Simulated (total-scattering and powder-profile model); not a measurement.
# The size of a CsCaH₃ particle from small-angle scattering

A sphere 2.4 nm across, with 377 atoms, was cut from crystalline CsCaH₃, and its scattering of X-rays was summed over all pairs of atoms. It lies in vacuum.

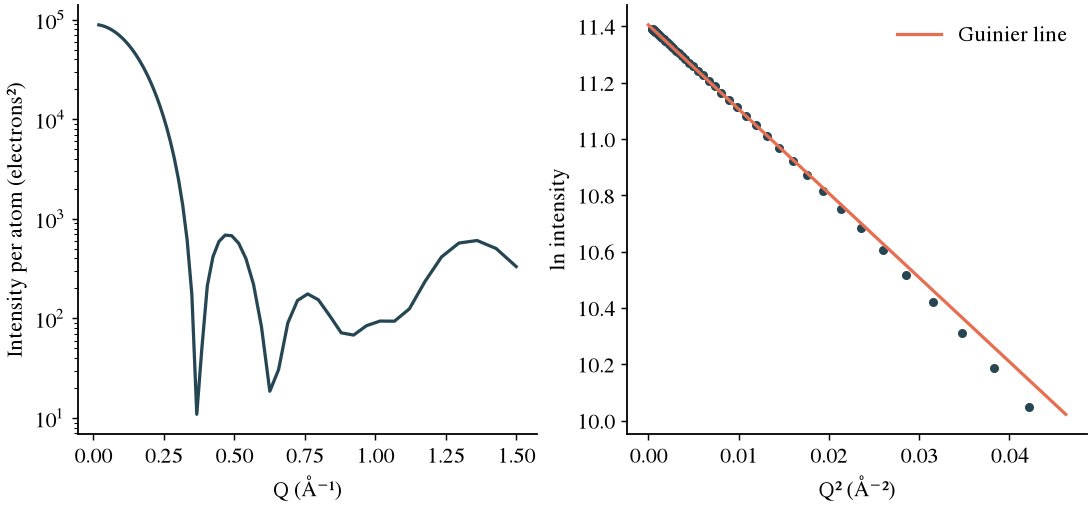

At small Q the intensity follows exp(−Q²R_g²/3). The slope of ln I against Q² is −29.9 Å², so R_g = √(3 × 29.9) = 9.5 Å; the atoms' positions give 9.3 Å. For a smooth sphere R_g = √(3/5) R, 9.3 Å for the radius of 12 Å. The first minimum, at 0.37 Å⁻¹, tells the size too: a sphere has it where QR = 4.49, so R = 12.1 Å. The structure is taken as given: this run doesn't tell whether it is the form that the compound takes at room conditions.

Values given without a source come from calculations.

Measured cost of a run of the study that this comes from (pymatgen, X-ray powder pattern, CsCaH3): 1.2 s on 1 thread of Arm Neoverse V2, shared host.
